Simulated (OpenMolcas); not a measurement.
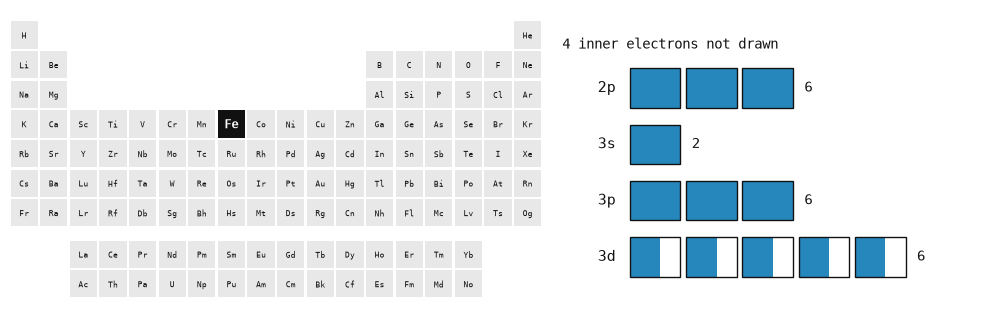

Left, the place of iron in the periodic table; right, the outer shells of the leading configuration of the lowest level: a box for each of the 2l + 1 orbitals, shaded by the share of the shell that is filled, with the electron count at the right.

## Multiconfigurational calculation for Fe²⁺ (part 1 of 2)

System: Fe²⁺, among 5 point charges of −2.5 e at 2.14 Å, square pyramid (C4v), axial distortion 1.18, whose field is part of the energies.
Method: state-averaged CASSCF, active space 6 electrons in the shell 3d, basis ANO-RCC-VTZP, DKH2 scalar Hamiltonian, spin-orbit coupling by RASSI with atomic mean-field integrals (OpenMolcas).

## Input
```
&GATEWAY
Coord
1

Fe 0.0 0.0 0.0
Basis=ANO-RCC-VTZP
Group=NoSym
NoMove
AngMom=0.0 0.0 0.0
AMFI
XField
5 Angstrom 0
2.140000 0.000000 0.000000 -2.500000
0.000000 2.140000 0.000000 -2.500000
-2.140000 0.000000 0.000000 -2.500000
0.000000 -2.140000 0.000000 -2.500000
0.000000 0.000000 2.525200 -2.500000
&SEWARD
&RASSCF
FileOrb=start.orb
Symmetry=1
Spin=5
nActEl=6 0 0
Inactive=9
Ras2=5
CIRoot=5 5 1
SDav=5
CIMx=300
Iter=120 100
PrWF=0.3
OrbListing=Nothing
MaxOrb=0
SupSym
1
15 10 11 12 13 14 27 28 29 30 31 32 33 34 35 36
>>> COPY $Project.JobIph JOB001
&RASSCF
FileOrb=start.orb
Symmetry=1
Spin=3
nActEl=6 0 0
Inactive=9
Ras2=5
CIRoot=45 45 1
SDav=45
CIMx=300
Iter=120 100
PrWF=0.3
OrbListing=Nothing
MaxOrb=0
SupSym
1
15 10 11 12 13 14 27 28 29 30 31 32 33 34 35 36
>>> COPY $Project.JobIph JOB002
&RASSCF
FileOrb=start.orb
Symmetry=1
Spin=1
nActEl=6 0 0
Inactive=9
Ras2=5
CIRoot=50 50 1
SDav=50
CIMx=300
Iter=120 100
PrWF=0.3
OrbListing=Nothing
MaxOrb=0
SupSym
1
15 10 11 12 13 14 27 28 29 30 31 32 33 34 35 36
>>> COPY $Project.JobIph JOB003
&RASSI
NrOfJobIphs=3 5 45 50
1 2 3 4 5
1 2 3 4 5 6 7 8 9 10 11 12 13 14 15 16 17 18 19 20 21 22 23 24 25 26 27
28 29 30 31 32 33 34 35 36 37 38 39 40 41 42 43 44 45
1 2 3 4 5 6 7 8 9 10 11 12 13 14 15 16 17 18 19 20 21 22 23 24 25 26 27
28 29 30 31 32 33 34 35 36 37 38 39 40 41 42 43 44 45 46 47 48 49 50
IphNames
JOB001
JOB002
JOB003
EJob
SpinOrbit
DIPRint=1.0
SOCoupling=1000.0
Subsets=2
Property=9
'ANGMOM' 1 'ANGMOM' 2 'ANGMOM' 3 'MLTPL  1' 1 'MLTPL  1' 2 'MLTPL  1' 3
'AMFI' 1 'AMFI' 2 'AMFI' 3
SOProperty=3
'ANGMOM' 1 'ANGMOM' 2 'ANGMOM' 3
```

The file start.orb holds starting orbitals from an earlier step. A driver script formed the levels outside the program, from RASSI's spin-orbit matrix and the active-space energies, averaged over the components of each term or state.

Run as:
```bash
OMP_NUM_THREADS=1 MOLCAS_MEM=1689 MOLCAS_PROJECT=a pymolcas a.inp > a.log  # once for each step of the input, in one work folder
```

## The program's output (extracts)
```
--- SEWARD ---
Basis set label: FE.ANO-RCC...6S5P3D2F1G.

      Electronic valence basis set:
      ------------------
      Associated Effective Charge  26.000000 au
      Associated Actual Charge     26.000000 au
      Nuclear Model: Point charge

      Shell  nPrim  nBasis  Cartesian Spherical Contaminant
         s      21       6        X
         p      15       5        X
         d      10       3                 X
         f       6       2                 X
         g       4       1                 X
                  Relativistic Douglas-Kroll-Hess integrals:
                    - DKH order of Hamiltonian: 2
                    - DKH order of Properties : 0
                  Atomic mean-field integrals
--- RASSCF ---
Wave function specifications:
      -----------------------------

      Number of closed shell electrons          18
      Number of electrons in active shells       6
      Max number of holes in RAS1 space          0
      Max nr of electrons in RAS3 space          0
      Number of inactive orbitals                9
      Number of active orbitals                  5
      Number of secondary orbitals              45
      Spin quantum number                      2.0
      State symmetry                             1
Orbital specifications:
      -----------------------

      Symmetry species                           1
                                                 a
      Frozen orbitals                            0
      Inactive orbitals                          9
      Active orbitals                            5
      RAS1 orbitals                              0
      RAS2 orbitals                              5
      RAS3 orbitals                              0
      Secondary orbitals                        45
      Deleted orbitals                           0
      Number of basis functions                 59
      Number of CSFs                             5
      Number of root(s) required                 5
      Iter CI   SX   CI       RASSCF       Energy    max ROT     max BLB   max BLB  Level Ln srch  Step   QN
          iter iter root      energy       change     param      element    value   shift minimum  type update
 Nr of preliminary CI iterations:   1
      Total energies have been shifted. Add                -1000.00 au
        1   1   14    0  -276.47187252    0.00E+00  -1.42E-01*  14  31 1  2.26E-01*  0.00   0.00    SX    NO
        2   1   17    0  -276.50755230   -3.57E-02*  9.88E-02    9  23 1  1.67E-01*  0.00   0.00    SX    NO
        3   1   15    0  -276.50774478   -1.92E-04* -9.18E-02    7  21 1 -1.35E-01*  0.00   0.00    SX    NO
        4   1   17    0  -276.51435008   -6.61E-03*  8.47E-02    9  23 1  1.24E-01*  0.00   0.00    SX    NO
        5   1   15    0  -276.51385770    4.92E-04*  2.66E-02    9  23 1 -1.14E-01*  0.00   0.50    LS   YES
        6   1   15    0  -276.52621464   -1.24E-02*  3.27E-02    9  23 1 -3.74E-02*  0.00   1.59    SX   YES
        7   1   15    0  -276.52730498   -1.09E-03* -2.21E-02    9  23 1  3.04E-02*  0.00   0.59    SX   YES
        8   1   15    0  -276.52759847   -2.93E-04*  9.61E-03    9  23 1 -2.38E-02*  0.00   0.55    LS   YES
        9   1   12    0  -276.52824813   -6.50E-04*  9.77E-04   11  28 1  9.13E-04*  0.00   1.04    QN   YES
       10   1   10    0  -276.52824984   -1.71E-06* -1.56E-04   11  33 1 -2.19E-04*  0.00   0.93    QN   YES
       11   1    8    0  -276.52824991   -6.87E-08* -1.63E-05    9  23 1  4.34E-05   0.00   1.00    QN   YES
       12   1    5    0  -276.52824991   -1.84E-09   2.14E-06   12  34 1  3.30E-06   0.00   1.06    QN   YES
      Convergence after 12 iterations
       13   1    5    0  -276.52824991   -2.14E-11   2.14E-06    9  23 1 -4.28E-07   0.00   1.06    QN   YES
      Natural orbitals and occupation numbers for root  1
      sym 1:   1.000000   2.000000   1.000000   1.000000   1.000000
      Natural orbitals and occupation numbers for root  2
      sym 1:   2.000000   1.000000   1.000000   1.000000   1.000000
      Natural orbitals and occupation numbers for root  3
      sym 1:   1.000000   1.000000   2.000000   1.000000   1.000000
::    RASSCF root number  1 Total energy:  -1276.54571959
::    RASSCF root number  2 Total energy:  -1276.54571959
::    RASSCF root number  3 Total energy:  -1276.54311247
::    RASSCF root number  4 Total energy:  -1276.51337280
::    RASSCF root number  5 Total energy:  -1276.49332510
--- RASSCF ---
Wave function specifications:
      -----------------------------

      Number of closed shell electrons          18
      Number of electrons in active shells       6
      Max number of holes in RAS1 space          0
      Max nr of electrons in RAS3 space          0
      Number of inactive orbitals                9
      Number of active orbitals                  5
      Number of secondary orbitals              45
      Spin quantum number                      1.0
      State symmetry                             1
Orbital specifications:
      -----------------------

      Symmetry species                           1
                                                 a
      Frozen orbitals                            0
      Inactive orbitals                          9
      Active orbitals                            5
      RAS1 orbitals                              0
      RAS2 orbitals                              5
      RAS3 orbitals                              0
      Secondary orbitals                        45
      Deleted orbitals                           0
      Number of basis functions                 59
      Number of CSFs                            45
      Number of root(s) required                45
      Iter CI   SX   CI       RASSCF       Energy    max ROT     max BLB   max BLB  Level Ln srch  Step   QN
          iter iter root      energy       change     param      element    value   shift minimum  type update
 Nr of preliminary CI iterations:   1
      Total energies have been shifted. Add                -1000.00 au
        1   1   12    0  -276.37200910    0.00E+00  -1.73E-02   14  31 1 -1.77E-02*  0.00   0.00    SX    NO
        2   1   15    0  -276.37233740   -3.28E-04*  1.31E-02    7  23 1 -2.44E-02*  0.00   0.00    SX    NO
        3   1   15    0  -276.37240412   -6.67E-05* -1.23E-02    7  23 1  2.10E-02*  0.00   0.00    SX    NO
        4   1   15    0  -276.37241642   -1.23E-05*  1.17E-02    7  23 1 -2.12E-02*  0.00   0.00    SX    NO
        5   1   15    0  -276.37245982   -4.34E-05* -5.58E-03    7  23 1  2.05E-02*  0.00   0.51    LS   YES
        6   1   11    0  -276.37288926   -4.29E-04* -1.26E-04    7  23 1  7.33E-04*  0.00   1.03    QN   YES
        7   1    9    0  -276.37288972   -4.66E-07* -5.00E-05   10  33 1  5.08E-05   0.00   0.93    QN   YES
        8   1    6    0  -276.37288973   -9.86E-09  -5.54E-06    3  23 1 -4.54E-06   0.00   0.91    QN   YES
      Convergence after  8 iterations
        9   1    6    0  -276.37288973   -1.43E-10  -5.54E-06   12  29 1 -6.07E-07   0.00   0.91    QN   YES
      Natural orbitals and occupation numbers for root  1
      sym 1:   1.783532   1.151226   0.276483   1.783532   1.005228
      Natural orbitals and occupation numbers for root  2
      sym 1:   0.231908   1.093945   1.009340   1.803911   1.860897
      Natural orbitals and occupation numbers for root  3
      sym 1:   1.860897   1.803911   0.231908   1.093945   1.009340
::    RASSCF root number  1 Total energy:  -1276.44991542
::    RASSCF root number  2 Total energy:  -1276.44958583
::    RASSCF root number  3 Total energy:  -1276.44958583
::    RASSCF root number  4 Total energy:  -1276.44267094
::    RASSCF root number  5 Total energy:  -1276.44164255
::    RASSCF root number  6 Total energy:  -1276.44164255
::    RASSCF root number  7 Total energy:  -1276.43853786
::    RASSCF root number  8 Total energy:  -1276.43718783
::    RASSCF root number  9 Total energy:  -1276.43543792
::    RASSCF root number 10 Total energy:  -1276.43543792
::    RASSCF root number 11 Total energy:  -1276.43397623
::    RASSCF root number 12 Total energy:  -1276.42473565
::    RASSCF root number 13 Total energy:  -1276.42473565
::    RASSCF root number 14 Total energy:  -1276.42343045
::    RASSCF root number 15 Total energy:  -1276.42234058
::    RASSCF root number 16 Total energy:  -1276.42226188
::    RASSCF root number 17 Total energy:  -1276.42226188
::    RASSCF root number 18 Total energy:  -1276.41471324
::    RASSCF root number 19 Total energy:  -1276.40958208
::    RASSCF root number 20 Total energy:  -1276.40958208
::    RASSCF root number 21 Total energy:  -1276.40646418
::    RASSCF root number 22 Total energy:  -1276.40342251
::    RASSCF root number 23 Total energy:  -1276.39594475
::    RASSCF root number 24 Total energy:  -1276.39589130
::    RASSCF root number 25 Total energy:  -1276.39589130
::    RASSCF root number 26 Total energy:  -1276.38676237
::    RASSCF root number 27 Total energy:  -1276.38328189
::    RASSCF root number 28 Total energy:  -1276.38220793
::    RASSCF root number 29 Total energy:  -1276.38220793
::    RASSCF root number 30 Total energy:  -1276.38135038
--- RASSCF ---
Wave function specifications:
      -----------------------------

      Number of closed shell electrons          18
      Number of electrons in active shells       6
      Max number of holes in RAS1 space          0
      Max nr of electrons in RAS3 space          0
      Number of inactive orbitals                9
      Number of active orbitals                  5
      Number of secondary orbitals              45
      Spin quantum number                      0.0
      State symmetry                             1
Orbital specifications:
      -----------------------

      Symmetry species                           1
                                                 a
      Frozen orbitals                            0
      Inactive orbitals                          9
      Active orbitals                            5
      RAS1 orbitals                              0
      RAS2 orbitals                              5
      RAS3 orbitals                              0
      Secondary orbitals                        45
      Deleted orbitals                           0
      Number of basis functions                 59
      Number of CSFs                            50
      Number of root(s) required                50
      Iter CI   SX   CI       RASSCF       Energy    max ROT     max BLB   max BLB  Level Ln srch  Step   QN
          iter iter root      energy       change     param      element    value   shift minimum  type update
 Nr of preliminary CI iterations:   1
      Total energies have been shifted. Add                -1000.00 au
        1   1   11    0  -276.29565689    0.00E+00   8.21E-03   12  29 1 -7.69E-03*  0.00   0.00    SX    NO
        2   1   14    0  -276.29574874   -9.18E-05* -6.08E-03    7  23 1 -1.23E-02*  0.00   0.00    SX    NO
        3   1   14    0  -276.29576099   -1.22E-05* -5.71E-03    7  23 1  1.07E-02*  0.00   0.00    SX    NO
        4   1   14    0  -276.29576524   -4.25E-06* -5.48E-03    7  23 1 -1.08E-02*  0.00   0.00    SX    NO
        5   1   14    0  -276.29577300   -7.76E-06* -2.66E-03    7  23 1  1.05E-02*  0.00   0.51    LS   YES
        6   1    9    0  -276.29588587   -1.13E-04*  3.26E-05    7  23 1  1.76E-04*  0.00   1.01    QN   YES
        7   1    7    0  -276.29588590   -3.20E-08* -1.00E-05    7  23 1 -1.10E-05   0.00   0.94    QN   YES
        8   1    5    0  -276.29588591   -4.82E-10   9.60E-07    7  23 1 -1.24E-06   0.00   0.92    QN   YES
      Convergence after  8 iterations
        9   1    5    0  -276.29588591   -4.32E-12   9.60E-07   12  29 1 -1.47E-07   0.00   0.92    QN   YES
      Natural orbitals and occupation numbers for root  1
      sym 1:   1.850180   1.803068   0.143432   1.850180   0.353139
      Natural orbitals and occupation numbers for root  2
      sym 1:   1.708839   1.794618   0.317152   1.184738   0.994653
      Natural orbitals and occupation numbers for root  3
      sym 1:   1.184738   1.794618   0.317152   1.708839   0.994653
::    RASSCF root number  1 Total energy:  -1276.40187245
::    RASSCF root number  2 Total energy:  -1276.39910742
::    RASSCF root number  3 Total energy:  -1276.39910742
::    RASSCF root number  4 Total energy:  -1276.39672772
::    RASSCF root number  5 Total energy:  -1276.39556681
::    RASSCF root number  6 Total energy:  -1276.39116800
::    RASSCF root number  7 Total energy:  -1276.38746416
::    RASSCF root number  8 Total energy:  -1276.38746416
::    RASSCF root number  9 Total energy:  -1276.38279812
::    RASSCF root number 10 Total energy:  -1276.38275642
::    RASSCF root number 11 Total energy:  -1276.38246180
::    RASSCF root number 12 Total energy:  -1276.38124280
::    RASSCF root number 13 Total energy:  -1276.38124280
::    RASSCF root number 14 Total energy:  -1276.36720760
::    RASSCF root number 15 Total energy:  -1276.36372891
::    RASSCF root number 16 Total energy:  -1276.36341539
::    RASSCF root number 17 Total energy:  -1276.36341539
::    RASSCF root number 18 Total energy:  -1276.36099700
::    RASSCF root number 19 Total energy:  -1276.35937130
::    RASSCF root number 20 Total energy:  -1276.35875289
::    RASSCF root number 21 Total energy:  -1276.35839361
::    RASSCF root number 22 Total energy:  -1276.35839361
::    RASSCF root number 23 Total energy:  -1276.35507380
::    RASSCF root number 24 Total energy:  -1276.34644694
::    RASSCF root number 25 Total energy:  -1276.34247585
::    RASSCF root number 26 Total energy:  -1276.32949301
::    RASSCF root number 27 Total energy:  -1276.32949301
::    RASSCF root number 28 Total energy:  -1276.32071457
::    RASSCF root number 29 Total energy:  -1276.32071457
::    RASSCF root number 30 Total energy:  -1276.30065068
```

(Continued in part 2.) Outcome of the run: converged.

Timing: the OpenMolcas run behind this took 26 s of wall time on one thread of Arm Neoverse V1. The host was shared with other jobs, which can slow a run.
